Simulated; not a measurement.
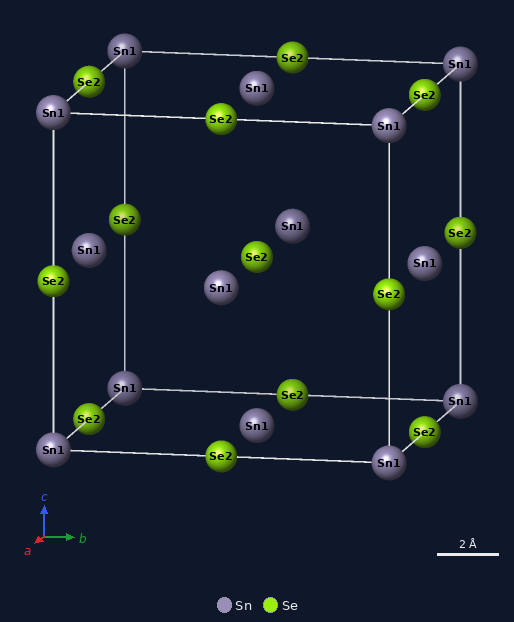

The input geometry (ball-and-stick view of the cell 4 times as large as that of the calculation, set on its symmetry axes, seen slightly off an axis; atoms are numbered from 1 in the order of the input). An atom can appear more than once, as a periodic image.

**Run report: SnSe, single-point calculation**

- system: SnSe (Fm-3m, 2 atoms in the cell)
- method: DFT, PBE, plane waves, PAW, no spin polarisation

The structure derives from an entry of the Crystallography Open Database. Some settings of this run were made unusual or wrong on purpose. Figures and captions count atoms from 1; the log counts them from 0 in places.

### Input
```yaml
crystal:
  lattice:
    - [0.0, 5.68807549, 5.68807549]
    - [5.68807549, 0.0, 5.68807549]
    - [5.68807549, 5.68807549, 0.0]
  atoms:
    - { symbol: Sn, position: [0.0, 0.0, 0.0] }
    - { symbol: Se, position: [0.5, 0.5, 0.5] }
basis:
  ecutwfc: 420
  ecutrho_ratio: 4
kpoints:
  mp_grid: { grid: [8, 8, 8] }
hamiltonian:
  xc: pbe
scf:
  occupations: { method: gaussian, width: 0.05 }
  max_iter: 100
output:
  forces: true
  stress: true
```

Run as:
```bash
dft run input.yaml --threads 4 --pin off --max-ram 8192MiB --backend cpu --events-out ev --progress --plain --runs-dir out
```

### Output
```
Engine: dft, aarch64-unknown-linux-gnu
Pseudopotentials: kind: paw
Pseudopotential: Sn, paw, valence charge 14, recommended cutoff 420 eV (normal), Sn.paw
Pseudopotential: Se, paw, valence charge 16, recommended cutoff 420 eV (normal), Se.paw
Functional definition: PBE
  parameter kappa = 0.804
  parameter beta = 0.06672455060314922
  exchange = pbe_x(kappa = kappa, mu = beta*pi^2/3)
  correlation = pbe_c(beta = beta)
Crystal: 2 atoms, lattice volume = 368.066 Å³
Basis set: ecut = 420 eV, 7239 PW (Γ), exchange–correlation on 108×108×108 points (8 copies of the dense FFT grid, shifted against one another)
Bands: 19, of which v1, the nominal top of the filled ones, is band 15 counted from 1 (14 counted from 0)
Symmetry: 48 space group operations
Space group: Fm-3m (ITA 225), of the structure as read, at distance tolerance 7.2e-5 Å
k-points: 29 of 512
Non-local potential: Sn, projectors of the file, l = 0: 2, l = 1: 2, l = 2: 2, l = 3: 2
Non-local potential: Se, projectors of the file, l = 0: 2, l = 1: 2, l = 2: 3, l = 3: 1
PAW form: soft (Blöchl's): semilocal exchange-correlation on the pseudo side does not see the compensation charge
PAW one-centre angular grid: Sn, 590 points (default); XC on 64 Gauss nodes
PAW one-centre angular grid: Se, 590 points (default); XC on 64 Gauss nodes
Initial density: superposition of atomic densities (neutral atoms: chi_scale 0, normalization atom), corrected by the library's trained network
Initial wavefunctions: pseudopotential atomic-orbital guess
Functional: x = pbe(κ = 0.804, μ = 0.2195149727645171), c = pbe(β = 0.06672455060314922)
SCF iter   1: F=—  HF=-11491.680777 eV  |F-HF|=—  |Δ(HF+E_count)|=         —  Δρ=2.91e-2  dr2=1.85e1  ethr=1.77e-3  ⟨swp⟩=6.9  Hψ=2618  notcnv=0
preconditioner: auto → Resta (q_TF=auto, 1.796 Å⁻¹)  ε∞=2.4  [insulator: Δε(μ)=2.724 eV  Ē_g=4.641 eV  σ=0.050 eV  W_gap=1.00  n_scr=26 (ndim 8)  ℏωp=5.5 eV  f_vac=0.607  D(μ)=0.00/eV (n_scr^D=0)  ε∞_Penn≈2.4  vacuum switching on, ρ_ref=1.6e-3 e/Å³]
SCF iter   2: F=—  HF=-11498.315446 eV  |F-HF|=—  |Δ(HF+E_count)|=    6.63e0  Δρ=7.34e-2  dr2=1.14e2  ethr=1.77e-3  ⟨swp⟩=4.8  Hψ=1615  notcnv=0  defer=1  recentre
SCF iter   3: F=—  HF=-11488.876558 eV  |F-HF|=—  |Δ(HF+E_count)|=    9.44e0  Δρ=2.23e-2  dr2=1.23e1  ethr=1.77e-3  ⟨swp⟩=4.0  Hψ=1535  notcnv=0
SCF iter   4: F=—  HF=-11487.663766 eV  |F-HF|=—  |Δ(HF+E_count)|=    1.21e0  Δρ=1.46e-2  dr2=5.70e0  ethr=1.77e-3  ⟨swp⟩=2.9  Hψ=947  notcnv=0
SCF iter   5: F=—  HF=-11488.045825 eV  |F-HF|=—  |Δ(HF+E_count)|=   3.82e-1  Δρ=1.99e-2  dr2=9.42e0  ethr=1.77e-3  ⟨swp⟩=2.0  Hψ=824  notcnv=0
SCF iter   6: F=—  HF=-11487.430888 eV  |F-HF|=—  |Δ(HF+E_count)|=   6.15e-1  Δρ=6.58e-3  dr2=1.15e0  ethr=1.77e-3  ⟨swp⟩=2.1  Hψ=668  notcnv=0
SCF iter   7: F=—  HF=-11487.414492 eV  |F-HF|=—  |Δ(HF+E_count)|=   1.64e-2  Δρ=5.06e-3  dr2=5.85e-1  ethr=1.77e-3  ⟨swp⟩=2.0  Hψ=812  notcnv=0
SCF iter   8: F=—  HF=-11487.741523 eV  |F-HF|=—  |Δ(HF+E_count)|=   3.27e-1  Δρ=4.23e-2  dr2=4.06e1  ethr=1.77e-3  ⟨swp⟩=2.1  Hψ=583  notcnv=0  defer=1  recentre
SCF iter   9: F=—  HF=-11487.563256 eV  |F-HF|=—  |Δ(HF+E_count)|=   1.78e-1  Δρ=3.03e-2  dr2=2.09e1  ethr=1.77e-3  ⟨swp⟩=1.0  Hψ=783  notcnv=0
SCF iter  10: F=—  HF=-11487.547939 eV  |F-HF|=—  |Δ(HF+E_count)|=   1.53e-2  Δρ=2.89e-2  dr2=1.89e1  ethr=1.77e-3  ⟨swp⟩=1.0  Hψ=551  notcnv=0
SCF iter  11: F=—  HF=-11487.403083 eV  |F-HF|=—  |Δ(HF+E_count)|=   1.45e-1  Δρ=4.45e-4  dr2=1.16e-3  ethr=1.77e-3  ⟨swp⟩=1.0  Hψ=551  notcnv=0
SCF iter  12: F=—  HF=-11487.405174 eV  |F-HF|=—  |Δ(HF+E_count)|=   2.09e-3  Δρ=1.07e-3  dr2=2.24e-2  ethr=3.87e-6  ⟨swp⟩=2.1  Hψ=785  notcnv=0  defer=1
SCF iter  13: F=—  HF=-11487.408096 eV  |F-HF|=—  |Δ(HF+E_count)|=   2.92e-3  Δρ=2.31e-4  dr2=1.18e-3  ethr=3.87e-6  ⟨swp⟩=2.2  Hψ=769  notcnv=0  defer=1
SCF iter  14: F=—  HF=-11487.408613 eV  |F-HF|=—  |Δ(HF+E_count)|=   5.17e-4  Δρ=3.14e-4  dr2=2.28e-3  ethr=3.87e-6  ⟨swp⟩=2.0  Hψ=699  notcnv=0
SCF iter  15: F=—  HF=-11487.408680 eV  |F-HF|=—  |Δ(HF+E_count)|=   6.68e-5  Δρ=2.69e-4  dr2=1.64e-3  ethr=3.87e-6  ⟨swp⟩=1.0  Hψ=551  notcnv=0
SCF iter  16: F=—  HF=-11487.408672 eV  |F-HF|=—  |Δ(HF+E_count)|=   8.53e-6  Δρ=1.91e-4  dr2=8.34e-4  ethr=3.87e-6  ⟨swp⟩=1.0  Hψ=551  notcnv=0
SCF iter  17: F=—  HF=-11487.408663 eV  |F-HF|=—  |Δ(HF+E_count)|=   8.61e-6  Δρ=5.65e-5  dr2=7.30e-5  ethr=2.78e-6  ⟨swp⟩=1.0  Hψ=551  notcnv=0
SCF iter  18: F=—  HF=-11487.408646 eV  |F-HF|=—  |Δ(HF+E_count)|=   1.67e-5  Δρ=1.10e-5  dr2=2.69e-6  ethr=2.43e-7  ⟨swp⟩=1.0  Hψ=551  notcnv=0
SCF iter  19: F=-11487.408647 eV  HF=-11487.408647 eV  |F-HF|=2.84e-8  |Δ(HF+E_count)|=   4.97e-7  Δρ=1.48e-6  dr2=3.59e-8  ethr=1.23e-9  ⟨swp⟩=3.0  Hψ=1656  notcnv=0
SCF 1 converged in 19 iterations: F = -11487.408647 eV  dr2 = 3.59e-8
  greatest PAW one-centre occupation: 1.000 electrons in one spin orbital (limit 2), on the Se atom at site 1 (counted from 0), in its partial waves of l = 2
```

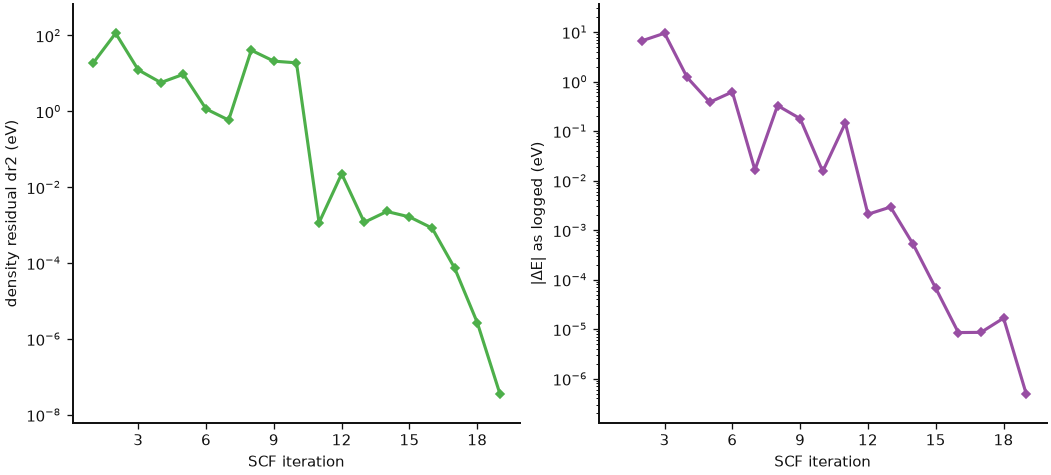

Convergence of the self-consistent field: density residual dr2 and size of the energy change against the SCF iteration. The residual falls unevenly and jumps up by a factor of two or more 3 times on the way down.

```
SCF converged after 19 iterations
Free energy (F): -11487.408647 eV
Harris-Foulkes:  -11487.408647 eV  (|F-HF|=2.84e-8)
Internal energy: -11487.402076 eV  (E = F + TS)
E sigma→0 (E₀):  -11487.405362 eV
Entropy (-TS):   -0.006571 eV (-3.285 meV/atom)
Fermi energy:    -2.851491 eV
--- Per-component energies (eV) ---
  E_band       = -812.793420
  E_kinetic    = 296.538155
  E_local      = -5855.847846  (includes V_loc(G=0)·N_el)
  E_nonlocal   = -628.588454
  E_hartree    = 2845.143888
  E_xc         = -480.159497
  E_vxc        = -184.461834  (∫ρ·V_xc dr)
  E_paw        = -6043.942807  (= ΣΔE_a)
  E_vpaw       = -130.716386  (= ΣTr[D̂ρ^β])
  E_aug_tail   = -0.000598  (compensation charges beyond the density's cutoff)
  E_ewald      = -1620.544917
  E_smearing   = -0.006571  (= −TS)
  E_closure    = -0.000000  (closes the sum)
  Σ components = -11487.408647   (vs F -11487.408647, Δ=0.00e0)
--- Forces (eV/Å), atoms counted from 1 ---
  atom   1  Sn    -0.00000000     0.00000000     0.00000000
  atom   2  Se     0.00000000    -0.00000000     0.00000000
  max |Σ_I F_I| component: 2.71e-29 eV/Å
--- Stress (GPa, compression-positive) ---
       -0.777593      -0.000000       0.000000
       -0.000000      -0.777593       0.000000
        0.000000      -0.000000      -0.777593
  P = ⅓ Tr σ = -0.7776 GPa (-7.776 kbar)
```

### Outcome

- outcome: converged
- space group (tolerance 0.01 Å): Fm-3m (225)
- electrons treated: 30
- free energy: −11487.4086 eV
- Fermi energy: −2.851 eV
- pressure: −0.78 GPa
- largest force (length of the vector): under 0.001 eV/Å
- hardware: 4 threads of Arm Neoverse V1, 24 GiB of memory available, shared host
- wall time: 4.5 s (CPU time 17 s)
- peak memory: 0.7 GiB

### Diagnosis

A setting was made wrong on purpose: a lattice typed in bohr (`crystal.lattice`). Numbers in bohr are read as ångström, so the cell is 1.89 times too large and the atoms hardly bond. The program still converged, but the numbers can't be taken as results for the intended system.
